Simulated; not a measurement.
## Polarisability and absorbance of two-dimensional PtI2 (model structure)

Aim: how much light one layer of PtI2 (model structure) absorbs, and at which energies. The cell was made here by substitution or stacking, whether or not such a phase is known.

Calculated with an electronic-structure code; DFT, PBE, plane-wave PAW, default files, scalar-relativistic, independent-particle optical response without local fields.

## Step 1: The starting structure

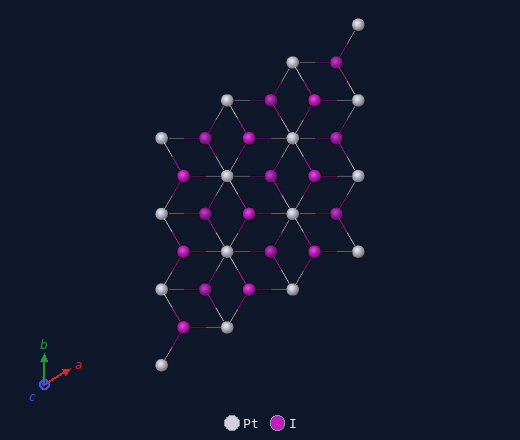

The starting structure, seen from above (platinum light grey, iodine pink). 3×3×1 cells are drawn. Some periodic images of atoms are drawn too.

The cell holds 3 atoms: 1 Pt and 2 I. Cell: a = 3.997 Å, b = 3.997 Å, c = 30.520 Å, α = 90.0°, β = 90.0°, γ = 60.0°. All Ni replaced by Pt in a single layer of NiI2. Vacuum lies along c. The height across the vacuum is the one that the program set for its solve, not the one typed.

## Step 2: Relaxation

The structure was built or cut out here, so it is relaxed before any spectrum is computed.

This step: DFT, PBE, plane-wave PAW, default files, scalar-relativistic, relaxation.

Contents of input.yaml:

```yaml
crystal:
  lattice:
    - [3.99656119, 0.0, 0.0]
    - [1.9982806, 3.46112352, 0.0]
    - [0.0, 0.0, 19.27233333]
  atoms:
    - { symbol: Pt, position: [0.0, 0.0, 0.5] }
    - { symbol: I, position: [0.33333333, 0.33333333, 0.587178] }
    - { symbol: I, position: [0.66666667, 0.66666667, 0.412822] }
  periodic: [true, true, false]
kpoints:
  mp_grid: { grid: [8, 8, 1] }
scf:
  occupations: { method: fermi_dirac, width: 0.05 }
hamiltonian:
  xc: pbe
  pseudopotentials: { kind: paw }
output:
  forces: true
  stress: true
relax:
  f_tol: 0.02
  max_steps: 50
  cell: {}
```

The run is started by

```bash
$ dft run input.yaml --threads 4 --pin off --max-ram 8192MiB --backend cpu --events-out ev --progress --plain --runs-dir out
```

Numbers of over 12 decimals in the logs are rounded to 6 here.

The log of the run:

```text
Warning: crystal.periodic: the lattice vector that does not repeat stood 0.000° off the slab's normal, 19.272 Å along it as the deck builds it. The run solves the slab on a vector along the normal, 30.520 Å long, with every atom where it was (on the deck's vector they left 15.91 Å outside them, and the widest stretch free of ions among them is 1.68 Å). A fractional position that the run reports is one of the run's ce [...]
crystal.periodic: the lattice vector that does not repeat stood 0.000° off the slab's normal, 19.272 Å along it as the deck builds it. The run solves the slab on a vector along the normal, 30.520 Å long, with every atom where it was (on the deck's vector they left 15.91 Å outside them, and the widest stretch free of ions among them is 1.68 Å). A fractional position that the run reports is one of the run's cell, which [...]
Engine: dft, x86_64-unknown-linux-gnu
Pseudopotentials: kind: paw
Pseudopotential: Pt, paw, valence charge 18, recommended cutoff 420 eV (normal), Pt.paw
Pseudopotential: I, paw, valence charge 17, recommended cutoff 420 eV (normal), I.paw
Functional definition: PBE
  parameter kappa = 0.804
  parameter beta = 0.066725
  exchange = pbe_x(kappa = kappa, mu = beta*pi^2/3)
  correlation = pbe_c(beta = beta)
Crystal: 3 atoms, lattice volume = 422.178 Å³
Basis set: ecut = 420 eV, 8299 PW (Γ), exchange–correlation on 54×54×432 points (8 copies of the dense FFT grid, shifted against one another)
Bands: 32, of which v1, the nominal top of the filled ones, is band 26 counted from 1 (25 counted from 0)
Symmetry: 12 space group operations
Space group: P-3m1 (ITA 164), of the structure as read, at distance tolerance 7.5e-5 Å
k-points: 10 of 64
Non-local potential: Pt, projectors of the file, l = 0: 3, l = 1: 2, l = 2: 2, l = 3: 1
Non-local potential: I, projectors of the file, l = 0: 2, l = 1: 2, l = 2: 2, l = 3: 2
PAW form: soft (Blöchl's): semilocal exchange-correlation on the pseudo side does not see the compensation charge
PAW one-centre angular grid: Pt, 590 points (default); XC on 64 Gauss nodes
PAW one-centre angular grid: I, 590 points (default); XC on 64 Gauss nodes
Initial density: superposition of atomic densities (neutral atoms: chi_scale 0, normalization atom), corrected by the library's trained network
Initial wavefunctions: pseudopotential atomic-orbital guess
Functional: x = pbe(κ = 0.804, μ = 0.219515), c = pbe(β = 0.066725)
SCF iter   1: F=—  HF=-27548.403502 eV  |F-HF|=—  |Δ(HF+E_count)|=         —  Δρ=1.91e-3  dr2=1.71e-2  ethr=1.77e-3  ⟨swp⟩=15.7  Hψ=2323  notcnv=0  defer=5
preconditioner: auto → LDOS  [metal: Δε(μ)=0.063 eV  Ē_g=8.864 eV  σ=0.050 eV  W_gap=0.29  n_scr=60 (ndim 8)  ℏωp=8.9 eV  f_vac=0.760  D(μ)=4.83/eV (n_scr^D=12)  β→1.0]
SCF iter   2: F=—  HF=-27548.397927 eV  |F-HF|=—  |Δ(HF+E_count)|=   5.57e-3  Δρ=7.10e-4  dr2=3.50e-3  ethr=3.28e-5  ⟨swp⟩=3.2  Hψ=841  notcnv=0  defer=10
SCF iter   3: F=—  HF=-27548.398637 eV  |F-HF|=—  |Δ(HF+E_count)|=   7.09e-4  Δρ=5.56e-4  dr2=1.77e-3  ethr=6.73e-6  ⟨swp⟩=3.7  Hψ=733  notcnv=0  defer=10
SCF iter   4: F=—  HF=-27548.398518 eV  |F-HF|=—  |Δ(HF+E_count)|=   1.18e-4  Δρ=2.35e-4  dr2=6.59e-4  ethr=3.40e-6  ⟨swp⟩=3.1  Hψ=659  notcnv=0  defer=10
SCF iter   5: F=—  HF=-27548.398553 eV  |F-HF|=—  |Δ(HF+E_count)|=   3.40e-5  Δρ=1.42e-4  dr2=1.25e-4  ethr=1.27e-6  ⟨swp⟩=3.2  Hψ=623  notcnv=0  defer=10
SCF iter   6: F=—  HF=-27548.398571 eV  |F-HF|=—  |Δ(HF+E_count)|=   1.82e-5  Δρ=3.81e-5  dr2=6.74e-6  ethr=2.41e-7  ⟨swp⟩=2.4  Hψ=581  notcnv=0  defer=10
SCF iter   7: F=—  HF=-27548.398693 eV  |F-HF|=—  |Δ(HF+E_count)|=   1.22e-4  Δρ=1.26e-5  dr2=1.07e-6  ethr=1.30e-8  ⟨swp⟩=3.0  Hψ=652  notcnv=0  defer=10
SCF iter   8: F=-27548.398694 eV  HF=-27548.398694 eV  |F-HF|=7.65e-8  |Δ(HF+E_count)|=   1.25e-6  Δρ=2.16e-6  dr2=1.76e-8  ethr=1.92e-10  ⟨swp⟩=4.8  Hψ=1735  notcnv=0
SCF 1 converged in 8 iterations: F = -27548.398694 eV  dr2 = 1.76e-8
  greatest PAW one-centre occupation: 1.000 electrons in one spin orbital (limit 2), on the Pt atom at site 0 (counted from 0), in its partial waves of l = 0
relax step   1: F+E_penalty+E_count = -27548.39869426 eV  Δ(F+E_penalty+E_count) = +0.000e0 eV  max|allowed force component| = 6.316e-1 eV/Å  Δτ_max = 0.0000 Å  P = -0.784 N/m  Ω = 422.178 Å³  fix = [c, alpha, beta]  reactions: c -0.000 N/m  (8 SCF iters, dr2 threshold 1.00e-7 eV, accepted)
Crystal: 3 atoms, lattice volume = 427.949 Å³
Basis set: ecut = 420 eV, 8407 PW (Γ), exchange–correlation on 54×54×432 points (8 copies of the dense FFT grid, shifted against one another)
Initial density: handed on by an earlier stage of this run
Initial wavefunctions: those handed on with the density
iter 1 solved again at ethr=6.67e-5 eV; its pass at ethr=3.10e-3 eV (dr2=3.47e-2 eV) is discarded
SCF iter   1: F=—  HF=-27548.428163 eV  |F-HF|=—  |Δ(HF+E_count)|=         —  Δρ=4.15e-3  dr2=3.43e-2  ethr=6.67e-5  ⟨swp⟩=3.8  Hψ=2510  notcnv=0
preconditioner: auto → LDOS  [metal: Δε(μ)=0.005 eV  Ē_g=9.271 eV  σ=0.050 eV  W_gap=0.03  n_scr=60 (ndim 8)  ℏωp=8.8 eV  f_vac=0.774  D(μ)=6.81/eV (n_scr^D=16)  β→1.0]
SCF iter   2: F=—  HF=-27548.421025 eV  |F-HF|=—  |Δ(HF+E_count)|=   7.14e-3  Δρ=1.25e-3  dr2=5.80e-3  ethr=6.60e-5  ⟨swp⟩=4.1  Hψ=804  notcnv=0
SCF iter   3: F=—  HF=-27548.420061 eV  |F-HF|=—  |Δ(HF+E_count)|=   9.64e-4  Δρ=5.26e-4  dr2=1.93e-3  ethr=1.12e-5  ⟨swp⟩=2.6  Hψ=608  notcnv=0
SCF iter   4: F=—  HF=-27548.419961 eV  |F-HF|=—  |Δ(HF+E_count)|=   1.01e-4  Δρ=4.28e-4  dr2=1.13e-3  ethr=3.71e-6  ⟨swp⟩=3.0  Hψ=613  notcnv=0
SCF iter   5: F=—  HF=-27548.419928 eV  |F-HF|=—  |Δ(HF+E_count)|=   3.22e-5  Δρ=2.77e-4  dr2=5.73e-4  ethr=2.17e-6  ⟨swp⟩=3.3  Hψ=676  notcnv=0
SCF iter   6: F=—  HF=-27548.419906 eV  |F-HF|=—  |Δ(HF+E_count)|=   2.20e-5  Δρ=1.60e-4  dr2=2.43e-4  ethr=1.10e-6  ⟨swp⟩=1.7  Hψ=346  notcnv=0
SCF iter   7: F=—  HF=-27548.420041 eV  |F-HF|=—  |Δ(HF+E_count)|=   1.34e-4  Δρ=4.97e-5  dr2=3.40e-5  ethr=4.68e-7  ⟨swp⟩=2.1  Hψ=429  notcnv=0
SCF iter   8: F=—  HF=-27548.420053 eV  |F-HF|=—  |Δ(HF+E_count)|=   1.22e-5  Δρ=3.21e-5  dr2=6.52e-6  ethr=6.53e-8  ⟨swp⟩=3.0  Hψ=532  notcnv=0
SCF iter   9: F=-27548.420053 eV  HF=-27548.420053 eV  |F-HF|=2.84e-7  |Δ(HF+E_count)|=   6.55e-8  Δρ=6.61e-6  dr2=2.90e-7  ethr=5.77e-10  ⟨swp⟩=5.7  Hψ=1747  notcnv=0
SCF 2 converged in 9 iterations: F = -27548.420053 eV  dr2 = 2.90e-7
relax step   2: F+E_penalty+E_count = -27548.42005320 eV  Δ(F+E_penalty+E_count) = -2.136e-2 eV  max|allowed force component| = 6.366e-1 eV/Å  Δτ_max = 0.1947 Å  P = +2.089 N/m  Ω = 427.949 Å³  energy of the carried Pulay correction = -2.074e-4 eV  fix = [c, alpha, beta]  reactions: c +0.000 N/m  (9 SCF iters, dr2 threshold 3.00e-7 eV, accepted)
Crystal: 3 atoms, lattice volume = 430.415 Å³
Basis set: ecut = 420 eV, 8443 PW (Γ), exchange–correlation on 54×54×432 points (8 copies of the dense FFT grid, shifted against one another)
iter 1 solved again at ethr=1.19e-5 eV; its pass at ethr=3.10e-3 eV (dr2=6.19e-3 eV) is discarded
SCF iter   1: F=—  HF=-27548.472791 eV  |F-HF|=—  |Δ(HF+E_count)|=         —  Δρ=1.73e-3  dr2=7.08e-3  ethr=1.19e-5  ⟨swp⟩=4.8  Hψ=2197  notcnv=0
preconditioner: auto → LDOS  [metal: Δε(μ)=0.047 eV  Ē_g=9.115 eV  σ=0.050 eV  W_gap=0.23  n_scr=60 (ndim 8)  ℏωp=8.8 eV  f_vac=0.768  D(μ)=6.04/eV (n_scr^D=14)  β→1.0]
SCF iter   2: F=—  HF=-27548.471533 eV  |F-HF|=—  |Δ(HF+E_count)|=   1.26e-3  Δρ=4.37e-4  dr2=6.89e-4  ethr=1.19e-5  ⟨swp⟩=4.1  Hψ=773  notcnv=0
SCF iter   3: F=—  HF=-27548.471588 eV  |F-HF|=—  |Δ(HF+E_count)|=   5.51e-5  Δρ=1.93e-4  dr2=2.38e-4  ethr=1.32e-6  ⟨swp⟩=3.1  Hψ=728  notcnv=0
SCF iter   4: F=—  HF=-27548.471629 eV  |F-HF|=—  |Δ(HF+E_count)|=   4.06e-5  Δρ=7.56e-5  dr2=3.24e-5  ethr=4.58e-7  ⟨swp⟩=2.7  Hψ=603  notcnv=0
SCF iter   5: F=—  HF=-27548.471631 eV  |F-HF|=—  |Δ(HF+E_count)|=   2.44e-6  Δρ=3.95e-5  dr2=1.06e-5  ethr=6.22e-8  ⟨swp⟩=3.4  Hψ=628  notcnv=0
SCF iter   6: F=—  HF=-27548.471634 eV  |F-HF|=—  |Δ(HF+E_count)|=   2.69e-6  Δρ=2.14e-5  dr2=3.97e-6  ethr=2.04e-8  ⟨swp⟩=2.0  Hψ=413  notcnv=0
SCF iter   7: F=—  HF=-27548.471636 eV  |F-HF|=—  |Δ(HF+E_count)|=   1.94e-6  Δρ=1.44e-5  dr2=1.94e-6  ethr=7.64e-9  ⟨swp⟩=2.0  Hψ=409  notcnv=0
SCF iter   8: F=-27548.471638 eV  HF=-27548.471637 eV  |F-HF|=5.25e-7  |Δ(HF+E_count)|=   1.35e-6  Δρ=3.87e-6  dr2=1.64e-7  ethr=5.77e-10  ⟨swp⟩=5.5  Hψ=1476  notcnv=0
SCF 3 converged in 8 iterations: F = -27548.471638 eV  dr2 = 1.64e-7
relax step   3: F+E_penalty+E_count = -27548.47163763 eV  Δ(F+E_penalty+E_count) = -5.158e-2 eV  max|allowed force component| = 5.132e-2 eV/Å  Δτ_max = 0.0823 Å  P = +0.173 N/m  Ω = 430.415 Å³  energy of the carried Pulay correction = -2.952e-4 eV  fix = [c, alpha, beta]  reactions: c +0.000 N/m  (8 SCF iters, dr2 threshold 3.00e-7 eV, accepted)
[...]
relax step   4: F+E_penalty+E_count = -27548.47317228 eV  Δ(F+E_penalty+E_count) = -1.535e-3 eV  max|allowed force component| = 7.398e-3 eV/Å  Δτ_max = 0.0129 Å  P = +0.152 N/m  Ω = 433.039 Å³  energy of the carried Pulay correction = -3.880e-4 eV  fix = [c, alpha, beta]  reactions: c +0.000 N/m  (7 SCF iters, dr2 threshold 1.65e-7 eV, accepted)
[...]
relax step   5: F+E_penalty+E_count = -27548.47367448 eV  Δ(F+E_penalty+E_count) = -5.022e-4 eV  max|allowed force component| = 7.454e-3 eV/Å  Δτ_max = 0.0100 Å  P = +0.043 N/m  Ω = 436.126 Å³  energy of the carried Pulay correction = -4.965e-4 eV  fix = [c, alpha, beta]  reactions: c +0.000 N/m  (8 SCF iters, dr2 threshold 3.23e-8 eV, accepted)
Basis set: ecut = 420 eV, 8515 PW (Γ), exchange–correlation on 60×60×432 points (8 copies of the dense FFT grid, shifted against one another)
Initial wavefunctions: pseudopotential atomic-orbital guess (no wavefunctions were taken with the density)
iter 1 solved again at ethr=1.67e-6 eV; its pass at ethr=3.10e-3 eV (dr2=8.69e-4 eV) is discarded
SCF iter   1: F=—  HF=-27548.459167 eV  |F-HF|=—  |Δ(HF+E_count)|=         —  Δρ=2.75e-4  dr2=1.20e-5  ethr=1.67e-6  ⟨swp⟩=5.0  Hψ=3241  notcnv=0
preconditioner: auto → LDOS  [metal: Δε(μ)=0.025 eV  Ē_g=9.024 eV  σ=0.050 eV  W_gap=0.12  n_scr=60 (ndim 8)  ℏωp=8.7 eV  f_vac=0.770  D(μ)=6.76/eV (n_scr^D=16)  β→1.0]
SCF iter   2: F=—  HF=-27548.474048 eV  |F-HF|=—  |Δ(HF+E_count)|=   1.49e-2  Δρ=1.15e-5  dr2=2.39e-6  ethr=2.30e-8  ⟨swp⟩=4.4  Hψ=986  notcnv=0  defer=2
SCF iter   3: F=—  HF=-27548.474123 eV  |F-HF|=—  |Δ(HF+E_count)|=   7.48e-5  Δρ=6.46e-6  dr2=6.26e-7  ethr=4.59e-9  ⟨swp⟩=3.1  Hψ=565  notcnv=0  defer=4
SCF iter   4: F=—  HF=-27548.474153 eV  |F-HF|=—  |Δ(HF+E_count)|=   2.99e-5  Δρ=5.94e-6  dr2=1.97e-7  ethr=1.20e-9  ⟨swp⟩=2.9  Hψ=603  notcnv=0  defer=5
SCF iter   5: F=—  HF=-27548.474154 eV  |F-HF|=—  |Δ(HF+E_count)|=   1.48e-6  Δρ=1.04e-6  dr2=8.72e-9  ethr=3.79e-10  ⟨swp⟩=2.6  Hψ=593  notcnv=0  defer=5
SCF iter   6: F=—  HF=-27548.474155 eV  |F-HF|=—  |Δ(HF+E_count)|=   6.95e-7  Δρ=3.56e-7  dr2=1.22e-9  ethr=1.68e-11  ⟨swp⟩=3.3  Hψ=673  notcnv=0  defer=5
SCF iter   7: F=—  HF=-27548.474155 eV  |F-HF|=—  |Δ(HF+E_count)|=   1.26e-7  Δρ=1.24e-7  dr2=2.11e-10  ethr=2.35e-12  ⟨swp⟩=3.1  Hψ=573  notcnv=0  defer=5
SCF iter   8: F=—  HF=-27548.474155 eV  |F-HF|=—  |Δ(HF+E_count)|=   8.00e-9  Δρ=8.72e-8  dr2=6.73e-11  ethr=1.00e-12  ⟨swp⟩=2.0  Hψ=357  notcnv=0  defer=6
SCF iter   9: F=—  HF=-27548.474155 eV  |F-HF|=—  |Δ(HF+E_count)|=  7.57e-10  Δρ=5.77e-8  dr2=2.75e-11  ethr=1.00e-12  ⟨swp⟩=1.3  Hψ=337  notcnv=0  defer=6
SCF iter  10: F=-27548.474155 eV  HF=-27548.474155 eV  |F-HF|=9.02e-10  |Δ(HF+E_count)|=  6.69e-10  Δρ=1.77e-8  dr2=1.39e-12  ethr=1.00e-12  ⟨swp⟩=8.9  Hψ=1653  notcnv=0
SCF 6 converged in 10 iterations: F = -27548.474155 eV  dr2 = 1.39e-12
relax step   6: F+E_penalty+E_count = -27548.47415516 eV  Δ(F+E_penalty+E_count) = -4.807e-4 eV  max|allowed force component| = 7.344e-3 eV/Å  Δτ_max = 0.0000 Å  P = +0.040 N/m  Ω = 436.126 Å³  fix = [c, alpha, beta]  reactions: c +0.000 N/m  stress off target by 4.03e-2 N/m on what of the cell is left free  SCF on the basis re-selected at this cell (its energy is not comparable with the rows above)  (10 SCF iters)
basis re-selected at this cell: Δ(F+E_penalty+E_count) = -4.807e-4 eV, ΔP = -0.003 N/m vs the last step (what re-selecting the basis moved, of the pressure what is left beyond the Pulay correction that the steps carried, after the strain that the cell walked since its last selection, with what the two solves' SCF thresholds leave and, on support functions, any second-order correction that the steps lacked; it is no measure of the basis error at this ecutwfc). The dense FFT grid was sized anew with the basis: this SCF ran on 30×30×216 points, the steps before it on 27×27×216, so part of this shift can come from that change (see relax.cell in the input reference). [rest of the remark cut]
SCF converged after 10 iterations
Free energy (F): -27548.474155 eV
Harris-Foulkes:  -27548.474155 eV  (|F-HF|=9.02e-10)
Internal energy: -27548.422332 eV  (E = F + TS)
E sigma→0 (E₀):  -27548.448244 eV
Entropy (-TS):   -0.051823 eV (-17.274 meV/atom)
Fermi energy:    -4.519104 eV
--- Per-component energies (eV) ---
  E_band       = -1785.636159
  E_kinetic    = 1015.361441
  E_local      = -109947.100625  (includes V_loc(G=0)·N_el)
  E_nonlocal   = 19.081583
  E_hartree    = 54402.187305
  E_xc         = -516.194377
  E_vxc        = -557.690487  (∫ρ·V_xc dr)
  E_paw        = -19085.765887  (= ΣΔE_a)
  E_vpaw       = -1119.662886  (= ΣTr[D̂ρ^β])
  E_aug_tail   = 0.000192  (compensation charges beyond the density's cutoff)
  E_ewald      = 46564.008036
  E_smearing   = -0.051823  (= −TS)
  E_closure    = -0.000000  (closes the sum)
  Σ components = -27548.474155   (vs F -27548.474155, Δ=0.00e0)
--- Forces (eV/Å), atoms counted from 1 ---
  atom   1  Pt     0.00000000    -0.00000000     0.00000000
  atom   2  I      0.00000000     0.00000000     0.00734405
  atom   3  I      0.00000000    -0.00000000    -0.00734405
  max |Σ_I F_I| component: 2.31e-18 eV/Å
--- 2D stress c σ (N/m, compression-positive) ---
        0.040333      -0.000000      -0.000000
       -0.000000       0.040333       0.000000
       -0.000000       0.000000       0.000000
  P = ½ c Tr σ = 0.0403 N/m
--- Relaxed structure (5 steps of the walk, 5 accepted, 1 SCFs on fresh bases) ---
  F+E_penalty+E_count = -27548.47415516 eV   max|allowed force component| = 7.344e-3 eV/Å   (the final SCF, on the basis selected at the relaxed cell)
  cell:  # Å, volume = 436.1261 Å³
    - [4.062047, -2.9340524285092606e-9, 0]
    - [2.031024, 3.517836, 0]
    - [0, 0, 30.520494]
  atoms:
    - { symbol: Pt, position: [0, 0, 0.315728] }
    - { symbol: I, position: [0.333333, 0.333333, 0.366342] }
    - { symbol: I, position: [0.666667, 0.666667, 0.265113] }
```

Elapsed: 12 s, on 4 threads of Intel Xeon Platinum 8488C (Sapphire Rapids), shared host; peak memory 0.88 GiB.

With the open boundary the program solves in a cell lengthened to 30.5 Å along the normal; volumes below are of that cell.

Relaxation path:

```csv
step,energy less that of the first step (eV),largest force component (eV/Å),volume (Å³)
1,0.0000,0.6316,422.18
2,-0.0214,0.6366,427.95
3,-0.0729,0.0513,430.41
4,-0.0745,0.0074,433.04
5,-0.0750,0.0075,436.13
6*,-0.0755,0.0073,436.13
```

Relaxation steps marked * repeat the geometry before them on a plane-wave basis chosen anew for their cell, so energy and pressure can jump there.

Forces are held to the 12 operations that the run works with; a distortion that breaks them can't arise in this run.

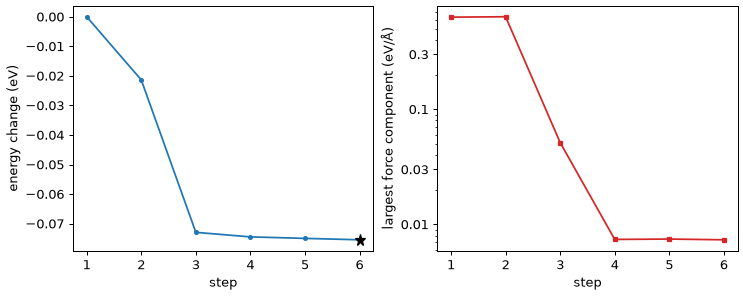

Energy and largest force along the relaxation. Stars mark steps on a basis chosen anew.

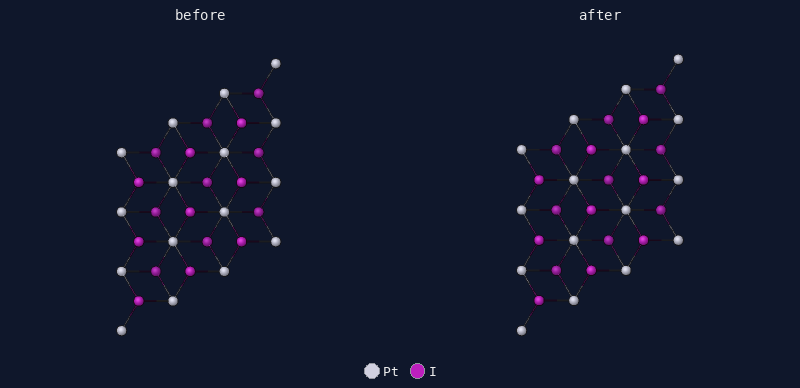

Before and after, at one scale.

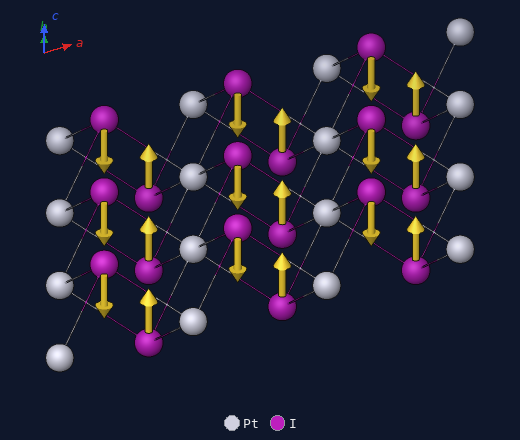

Displacements in the relaxation, exaggerated, measured against the changing cell; the longest in the cell stands for 0.14 Å. 3×3×1 cells are drawn. Some periodic images of atoms are drawn too.

```
cell as run  before  after  change
      a (Å)   3.997  4.062  +1.6 %
      b (Å)   3.997  4.062  +1.6 %
```

The atoms that moved most (Å, along periodic axes as changes of fractional coordinates times the final cell, across vacuum about the mean position):

```
atom     dx     dy      dz  length
  I3  0.000  0.000   0.135   0.135
  I2  0.000  0.000  -0.135   0.135
```

Final coordinates:

```xyz
3
Lattice="4.0620 0.0000 0.0000 2.0310 3.5178 0.0000 0.0000 0.0000 30.5205" Properties=species:S:1:pos:R:3
Pt    0.0000    0.0000    9.6362
I     2.0310    1.1726   11.1809
I     4.0620    2.3452    8.0914
```

The relaxation ends with a largest force component of 0.0073 eV/Å.

(Continued in part 2 of 2.)

[Logs are printed without paths, hosts, clocks, repeated set-up lines and the standing remarks that a program may print on its own settings, such as how far it seeks lower states.]

[Hosts, paths, dates, database ids (printed as entryN), source tags and the programs' standing remarks are cut or masked in the printed files.]
